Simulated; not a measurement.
# Ni₃Ge: a line through a two-coordinate scan, part 2 of 2

How does the energy of Ni₃Ge (Pm-3m, No. 221; 4 atoms in the cell) vary with volume per atom, at total spin moment of the cell, held fixed = 1.5 μB?

DFT PBE, scalar-relativistic, plane waves, PAW. The steps go on from the part before.

### Step 10. Point (12.99 Å³, 1.5 μB)

The input, input.yaml:

```yaml
crystal:
  lattice:
    - [3.7320325684, 0.0, 0.0]
    - [0.0, 3.7320325684, 0.0]
    - [0.0, 0.0, 3.7320325684]
  atoms:
    - { symbol: Ni, position: [0.5, 0.0, 0.5], spin: 0.5 }
    - { symbol: Ni, position: [0.0, 0.5, 0.5], spin: 0.5 }
    - { symbol: Ni, position: [0.5, 0.5, 0.0], spin: 0.5 }
    - { symbol: Ge, position: [0.0, 0.0, 0.0] }
basis:
  ecutwfc: 520.0
kpoints:
  mp_grid: { grid: [12, 12, 12] }
hamiltonian:
  xc: pbe
scf:
  occupations: { method: gaussian, width: 0.15 }
  lower_state_search: "off"
output:
  forces: true
  stress: true
  eigenvalues: true
  populations: true
magnetization:
  spin_polarized: true
  initial_magnetization: 1.5
  spin_locking: { lock_magnetization: hard }
```

Started as:

```console
$ dft run input.yaml --threads 4 --pin off --max-ram 8192MiB --backend cpu --events-out ev --progress --plain --runs-dir out
```

The log of the run (excerpt; [...] marks lines left out):

```text
Warning: output.stress: scf.convergence.dr2_threshold = 1e-7 eV (the SCF's general default) is looser than the 4e-10 eV advised for a printed stress (1e-10 eV for each atom of the cell: 4). What an SCF threshold leaves in a stress goes as its square root, and in the free energy as the [...]
Warning: RAYON_NUM_THREADS=4 ignored (pool sized by the plan → 4); use --threads N
[...]
Pseudopotentials: kind: paw
Pseudopotential: Ni, paw, valence charge 18, recommended cutoff 420 eV (normal), Ni.paw
Pseudopotential: Ge, paw, valence charge 14, recommended cutoff 420 eV (normal), Ge.paw
Functional definition: PBE
[...]
Crystal: 4 atoms, lattice volume = 51.980 Å³
Basis set: ecut = 520 eV, 1365 PW (Γ), exchange–correlation on 60×60×60 points (8 copies of the dense FFT grid, shifted against one another)
Bands: 42, of which v1, the nominal top of the filled ones, is band 34 counted from 1 (33 counted from 0)
Symmetry: 48 space group operations
Space group: Pm-3m (ITA 221), of the structure as read, at distance tolerance 3.7e-5 Å
[...]
Per-site moments (μB) at R_I (Å): [(0.5170815796878971, 1.0885650338989337), (0.5170815796878976, 1.0885650338989337), (0.5170815796878983, 1.0885650338989337), (0.014146353377990757, 1.0885650338989337)]
Free energy (F): -21814.726056 eV
[...]
E sigma→0 (E₀):  -21814.708737 eV
Entropy (-TS):   -0.034637 eV (-8.659 meV/atom)
Fermi energy:    15.307842 (↑ 15.523423, ↓ 15.092261) eV
[...]
--- Forces (eV/Å), atoms counted from 1 ---
  atom   1  Ni    -0.00000000    -0.00000000     0.00000000
  atom   2  Ni     0.00000000     0.00000000     0.00000000
  atom   3  Ni    -0.00000000     0.00000000    -0.00000000
  atom   4  Ge    -0.00000000     0.00000000    -0.00000000
[...]
--- Stress (GPa, compression-positive) ---
      -15.893283      -0.000000       0.000000
       -0.000000     -15.893283       0.000000
        0.000000       0.000000     -15.893283
  P = ⅓ Tr σ = -15.8933 GPa (-158.933 kbar)
--- Band table (eV; the first three rows and the last of 168) ---
[...]
--- Löwdin populations: 4 sites ---
  site symbol       q [e]    m [muB]
     0     Ni     17.5881     0.4980
     1     Ni     17.5881     0.4980
     2     Ni     17.5881     0.4980
     3     Ge     14.6353     0.0584
  spilling = 0.008831 (of n_electrons = 68.000000)
```

It took 7.8 s on 4 threads of Intel Xeon Platinum 8488C (Sapphire Rapids), shared host; peak memory 0.68 GiB.

### Step 11. The run at (13.51 Å³, 1.5 μB)

Edit input.yaml of step 10 so:

```diff
@@ -2,5 +2,5 @@
   lattice:
-    - [3.7320325684, 0.0, 0.0]
-    - [0.0, 3.7320325684, 0.0]
-    - [0.0, 0.0, 3.7320325684]
+    - [3.7806961942, 0.0, 0.0]
+    - [0.0, 3.7806961942, 0.0]
+    - [0.0, 0.0, 3.7806961942]
   atoms:
```

Started as:

```console
$ dft run input.yaml --threads 4 --pin off --max-ram 8192MiB --backend cpu --events-out ev --progress --plain --runs-dir out
```

The log of the run (excerpt; [...] marks lines left out):

```text
[...]
SCF converged after 11 iterations
Stability checked in part: among states of this total moment the steps that led to this state did not find it unstable. No probe was made; neither looks for a lower state of another moment (fixed_total_moment; see scf.lower_state_search)
Magnetization: 1.5000 μB (34.7500 up, 33.2500 down)
Absolute magnetization: 1.6753 μB (∫|ρ↑−ρ↓|, with the PAW one-centre terms)
Spin contamination: 0.0250 ħ² per cell (⟨S²⟩ above its minimum at these occupations)
Per-site moments (μB) at R_I (Å): [(0.5195138457692909, 1.1027593155665594), (0.5195138457692909, 1.1027593155665594), (0.5195138457692905, 1.1027593155665594), (0.012448494005713384, 1.1027593155665594)]
Free energy (F): -21814.498706 eV
[...]
E sigma→0 (E₀):  -21814.480592 eV
Entropy (-TS):   -0.036229 eV (-9.057 meV/atom)
Fermi energy:    14.554376 (↑ 14.746712, ↓ 14.362041) eV
[...]
--- Forces (eV/Å), atoms counted from 1 ---
  atom   1  Ni     0.00000000    -0.00000000     0.00000000
  atom   2  Ni     0.00000000    -0.00000000     0.00000000
  atom   3  Ni     0.00000000     0.00000000    -0.00000000
  atom   4  Ge    -0.00000000    -0.00000000    -0.00000000
[...]
--- Stress (GPa, compression-positive) ---
      -19.309146       0.000000       0.000000
       -0.000000     -19.309146       0.000000
        0.000000       0.000000     -19.309146
  P = ⅓ Tr σ = -19.3091 GPa (-193.091 kbar)
--- Band table (eV; the first three rows and the last of 168) ---
[...]
--- Löwdin populations: 4 sites ---
  site symbol       q [e]    m [muB]
     0     Ni     17.5884     0.5011
     1     Ni     17.5884     0.5011
     2     Ni     17.5884     0.5011
     3     Ge     14.6389     0.0515
  spilling = 0.008764 (of n_electrons = 68.000000)
```

It took 6.8 s on 4 threads of Intel Xeon Platinum 8488C (Sapphire Rapids), shared host; peak memory 0.69 GiB.

### Step 12. What came out

What follows sums up all 2 parts.

```
volume per atom (Å³)  step  energy (meV/atom)  pressure (GPa)  absolute magnetic moment (μB per cell)
                9.39     3                361              65                                   1.563
                9.90     4                190              42                                   1.576
               10.42     5                 82              25                                   1.589
               10.93     6                 23              12                                   1.603
               11.45     7                  0               2                                   1.617
               11.96     8                  6              −5                                   1.631
               12.48     9                 33             −11                                   1.646
               12.99    10                 77             −16                                   1.661
               13.51    11                134             −19                                   1.675
```

Energies count from the lowest point of the line.

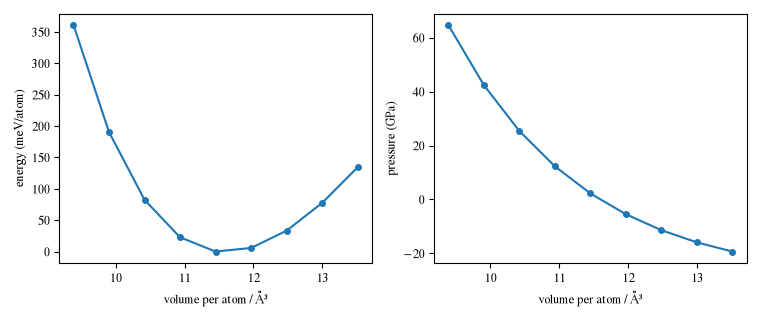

Energy and pressure along the line.

**Reading.** Along the line the energy is lowest at 11.45 Å³. A parabola through the lowest point and its two neighbours puts the minimum at 11.604 Å³, with a curvature of about 110 meV/atom per (Å³)². The highest point computed, at 9.39 Å³, lies 361 meV/atom above the lowest. This is one cut through a surface in two coordinates; the map's lowest point lies off it.
